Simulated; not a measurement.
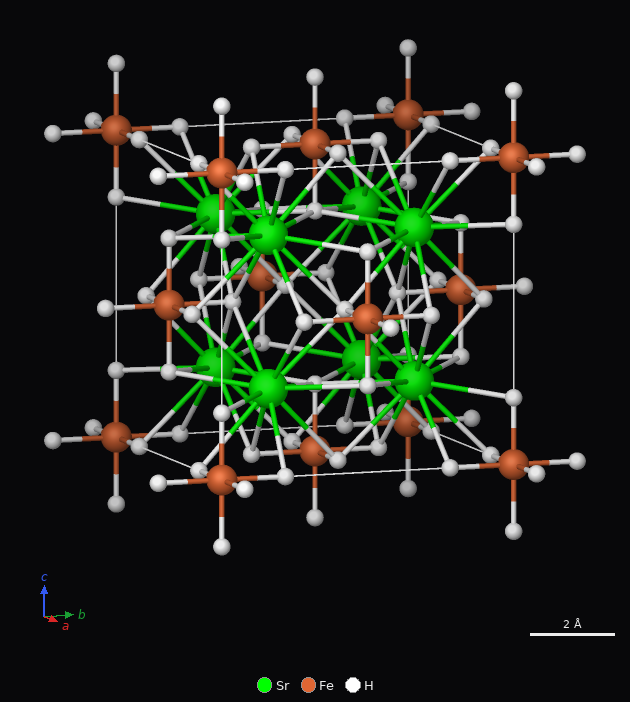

*The structure as given in the input (ball-and-stick view of the cell 4 times as large as that of the calculation, set on its symmetry axes, seen slightly off an axis; bonded neighbours outside the cell are drawn too). An atom can appear more than once, as a periodic image.*

Sr2FeH6: single-point calculation

- system: Sr2FeH6 (9 atoms in the cell)
- method: DFT r2SCAN, scalar-relativistic, plane waves, PAW, no spin polarisation

The structure derives from a Materials Project entry.

## Input
```yaml
crystal:
  lattice:
    - [0.0, 3.70765225, 3.70765225]
    - [3.70765225, 0.0, 3.70765225]
    - [3.70765225, 3.70765225, 0.0]
  atoms:
    - { symbol: Sr, position: [0.75, 0.75, 0.75] }
    - { symbol: Sr, position: [0.25, 0.25, 0.25] }
    - { symbol: Fe, position: [0.0, 0.0, 0.0] }
    - { symbol: H, position: [0.78245799, 0.78245799, 0.21754201] }
    - { symbol: H, position: [0.21754201, 0.78245799, 0.21754201] }
    - { symbol: H, position: [0.78245799, 0.21754201, 0.21754201] }
    - { symbol: H, position: [0.21754201, 0.21754201, 0.78245799] }
    - { symbol: H, position: [0.78245799, 0.21754201, 0.78245799] }
    - { symbol: H, position: [0.21754201, 0.78245799, 0.78245799] }
basis:
  ecutwfc: 500
  fft_grid_basis: typed
kpoints:
  mp_grid: { grid: [8, 8, 8] }
hamiltonian:
  xc: r2scan
  pseudopotentials: { kind: paw }
scf:
  occupations: { method: gaussian, width: 0.05 }
  n_extra_bands: 9
output:
  forces: true
  stress: false
  eigenvalues: true
  bader: false
  write_density: false
  volumetric_format: npy
  band_densities:
    - { e_range: [-1.53, -0.92] }
    - { e_range: [0.92, 1.53] }
    - { e_range: [-1.39, -0.9] }
    - { e_range: [-5.09, -3.37] }
    - { e_range: [-8.26, -6.67] }
    - { e_range: [-18.34, -17.69] }
  dos:
    e_range: [-30, 8]
    de: 0.02
    method: { smearing: { sigma: 0.03, scheme: gaussian } }
    projected: { site_lists: { Fe: [Fe], H: [H], Sr: [Sr] } }
checkpoint:
  read: start.run
  write: ck
  compress: false
  write_wavefunctions: false
  write_every: 100000
```

Run on 2 threads of Arm Neoverse N1, 98 GiB of memory available, shared host.

Run as:
```bash
dft run input.yaml --threads 2 --pin off --max-ram 4096MiB --backend cpu --events-out ev --progress --plain --runs-dir out
```

## The program's output
```
scf.n_extra_bands = 9 over 21 filled bands (N_el = 42.0): the run solves 30 bands
Engine: dft, aarch64-unknown-linux-gnu
Pseudopotentials: kind: paw
Pseudopotential: Sr, paw, valence charge 10, recommended cutoff 500 eV (meta_gga), Sr.paw
Pseudopotential: Fe, paw, valence charge 16, recommended cutoff 500 eV (meta_gga), Fe.paw
Pseudopotential: H, paw, valence charge 1, recommended cutoff 500 eV (meta_gga), H.paw
Functional definition: r2SCAN
  parameter k0 = 0.174
  parameter k1 = 0.065
  parameter a1 = 4.9479
  exchange = r2scan_x(k0 = k0, k1 = k1, a1 = a1)
  correlation = r2scan_c
Crystal: 9 atoms, lattice volume = 101.936 Å³
Basis set: ecut = 500 eV, 2637 PW (Γ), exchange–correlation on 160×160×160 points (64 copies of the dense FFT grid, shifted against one another)
Bands: 30, of which v1, the nominal top of the filled ones, is band 21 counted from 1 (20 counted from 0)
Symmetry: 48 space group operations
Space group: Fm-3m (ITA 225), of the structure as read, at distance tolerance 4.7e-5 Å
k-points: 29 of 512
Non-local potential: Sr, projectors of the file, l = 0: 3, l = 1: 2, l = 2: 2
Non-local potential: Fe, projectors of the file, l = 0: 3, l = 1: 2, l = 2: 3, l = 3: 1
Non-local potential: H, projectors of the file, l = 0: 2, l = 1: 1
PAW form: soft (Blöchl's): semilocal exchange-correlation on the pseudo side does not see the compensation charge
PAW frozen core: Sr, regenerated for the run's functional (the file was generated under x = pbe(κ = 0.804, μ = 0.2195149727645171), c = pbe(β = 0.06672455060314922))
PAW frozen core: Fe, regenerated for the run's functional (the file was generated under x = pbe(κ = 0.804, μ = 0.2195149727645171), c = pbe(β = 0.06672455060314922))
PAW one-centre angular grid: Sr, 302 points (default); XC on 160 Gauss nodes
PAW one-centre angular grid: Fe, 590 points (default); XC on 160 Gauss nodes
PAW one-centre angular grid: H, 302 points (default); XC on 160 Gauss nodes
Initial density: read from a saved state, or passed on in memory by an earlier SCF of this step, an earlier step, the calling program or the single point that the run made first
Stability of the state it starts from, as read at its close in the unpolarized treatment: not read negative (Ritz values of 1 − χ₀K, real part plus size of imaginary part, from 0.93 to 1.1, by its mixing steps under the symmetry group of the SCF that read it)
Initial wavefunctions: pseudopotential atomic-orbital guess
Functional: x = r2scan, c = r2scan; τ floored in thin density (d = 2e-4 eV/Å³)
iter 1 solved again at ethr=4.88e-6 eV; its pass at ethr=3.10e-3 eV (dr2=2.05e-3 eV) is discarded
SCF iter   1: F=—  HF=-11697.032829 eV  |F-HF|=—  |Δ(HF+E_count)|=         —  Δρ=9.28e-6  dr2=6.12e-8  dr2_τ=4.08e-8  ethr=4.88e-6  ⟨swp⟩=3.0  Hψ=7069  notcnv=0
eigensolver tolerance schedule: the retry pair's looser diagonalisation over-reported the residual by 33509.94 of it (diagonalisation noise at an unbounded share of the residual, at the tolerance the schedule requests for it); recorded, not acted on — ethr = c·dr2/N_el stays at c = 1.0e-1
preconditioner: auto → none  [insulator: Δε(μ)=1.856 eV  Ē_g=13.377 eV  σ=0.050 eV  W_gap=1.00  n_scr=14 (ndim 8)  ℏωp=20.1 eV  f_vac=0.017  D(μ)=0.00/eV (n_scr^D=0)  ε∞_Penn≈3.3]
SCF iter   2: F=—  HF=-11697.032839 eV  |F-HF|=—  |Δ(HF+E_count)|=   9.90e-6  Δρ=1.86e-5  dr2=3.62e-7  dr2_τ=4.39e-8  ethr=1.46e-10  ⟨swp⟩=11.3  Hψ=5624  notcnv=0
SCF iter   3: F=-11697.032839 eV  HF=-11697.032839 eV  |F-HF|=7.46e-8  |Δ(HF+E_count)|=   3.04e-8  Δρ=9.43e-6  dr2=8.34e-8  dr2_τ=2.02e-8  ethr=1.46e-10  ⟨swp⟩=3.5  Hψ=3296  notcnv=0
SCF 1 converged in 3 iterations: F = -11697.032839 eV  dr2 = 8.34e-8
  greatest PAW one-centre occupation: 1.000 electrons in one spin orbital (limit 2), on the Fe atom at site 2 (counted from 0), in its partial waves of l = 1
SCF converged after 3 iterations
Free energy (F): -11697.032839 eV
Harris-Foulkes:  -11697.032839 eV  (|F-HF|=7.46e-8)
Internal energy: -11697.032839 eV  (E = F + TS)
E sigma→0 (E₀):  -11697.032839 eV
Fermi energy:    7.805706 eV
--- Per-component energies (eV) ---
  E_band       = -599.946913
  E_kinetic    = 933.561653
  E_local      = -5007.517961  (includes V_loc(G=0)·N_el)
  E_nonlocal   = 624.569644
  E_hartree    = 1911.059771
  E_xc         = -500.216511
  E_vxc        = -606.864614  (∫ρ·V_xc dr)
  E_paw        = -6808.541295  (= ΣΔE_a)
  E_vpaw       = -400.491165  (= ΣTr[D̂ρ^β])
  E_aug_tail   = -0.002049  (compensation charges beyond the density's cutoff)
  E_vtau       = 34.657842  (kinetic-family band-sum trace: ∫τ·v_τ [+ j·A + Jᵃ·Aᵃ] dr)
  E_ewald      = -2849.364542
  E_core_change = -0.581548  (= ΣΔE_core)
  E_smearing   = -0.000000  (= −TS)
  E_closure    = 0.000000  (closes the sum)
  Σ components = -11697.032839   (vs F -11697.032839, Δ=0.00e0)
--- Forces (eV/Å), atoms counted from 1 ---
  atom   1  Sr    -0.00000000    -0.00000000     0.00000000
  atom   2  Sr     0.00000000     0.00000000     0.00000000
  atom   3  Fe     0.00000000    -0.00000000    -0.00000000
  atom   4  H     -0.00000000     0.00000000    -0.01622757
  atom   5  H     -0.00000000     0.01622757     0.00000000
  atom   6  H      0.01622757     0.00000000     0.00000000
  atom   7  H     -0.00000000    -0.00000000     0.01622757
  atom   8  H      0.00000000    -0.01622757    -0.00000000
  atom   9  H     -0.01622757    -0.00000000    -0.00000000
  max |Σ_I F_I| component: 1.39e-17 eV/Å
--- Band table (eV; the first three rows and the last of 29) ---
  k-point 0: bands = ["-81.6068", "-46.3565", "-46.3565", "-46.3565", "-28.7550", "-28.6617", "-10.3072", "-10.3072", "-10.3072", "-9.9967", "-9.9967", "-9.9967", "-0.4199", "3.5233", "3.5233", "3.5233", "3.5352", "3.5352", "6.8775", "6.8775", "6.8775", "10.0042", "10.0042", "11.0732", "14.5436", "14.5436", "14.5436", "14.5611", "14.5611", "14.5611"]
  k-point 1: bands = ["-81.6068", "-46.3565", "-46.3565", "-46.3565", "-28.7512", "-28.6650", "-10.3032", "-10.2976", "-10.2976", "-10.0208", "-10.0109", "-10.0109", "-0.2839", "3.4318", "3.4563", "3.4563", "3.6981", "3.6981", "6.8515", "6.8696", "6.8696", "9.9994", "9.9994", "11.3683", "13.3420", "13.7640", "13.7640", "13.9563", "14.0126", "14.0126"]
  k-point 2: bands = ["-81.6068", "-46.3565", "-46.3565", "-46.3565", "-28.7406", "-28.6747", "-10.2902", "-10.2692", "-10.2692", "-10.0816", "-10.0501", "-10.0501", "0.0783", "3.1952", "3.4632", "3.4632", "3.9335", "3.9335", "6.7801", "6.8484", "6.8484", "10.0003", "10.0003", "11.7507", "12.2856", "12.8261", "12.8261", "13.1864", "13.1864", "13.3709"]
  k-point 28: bands = ["-81.6068", "-46.3565", "-46.3565", "-46.3565", "-28.7065", "-28.7065", "-10.4663", "-10.4385", "-10.1804", "-10.1804", "-9.9360", "-9.9306", "1.1016", "2.9999", "3.5442", "3.5442", "3.7455", "4.4048", "6.7103", "6.7103", "6.8298", "8.9391", "10.4238", "10.6570", "10.6570", "12.2406", "12.2406", "13.5750", "13.8670", "14.1638"]
--- Band densities, each state counted as filled ---
  window                                       electrons  max residual (eV)  cut levels
  e_range: [-1.53, -0.92]                       6.000000             2.3e-6           0
  e_range: [0.92, 1.53]                         0.996094             2.1e-4           0
  e_range: [-1.39, -0.9]                        6.000000             2.3e-6           0
  e_range: [-5.09, -3.37]                      10.000000             2.2e-6           0
  e_range: [-8.26, -6.67]                       2.000000             2.1e-6           0
  e_range: [-18.34, -17.69]                    12.000000             1.4e-7           0
```

## Key numbers

| quantity | value |
| --- | --- |
| outcome | converged |
| space group (tolerance 0.01 Å) | Fm-3m (225) |
| electrons treated | 42 |
| free energy | −11697.0328 eV |
| Fermi energy | 7.806 eV |
| gap on the k-point mesh | 1.86 eV |
| largest force (length of the vector) | 0.016 eV/Å |
| wall time | 13 s (CPU time 24 s) |
| peak memory | 0.67 GiB |
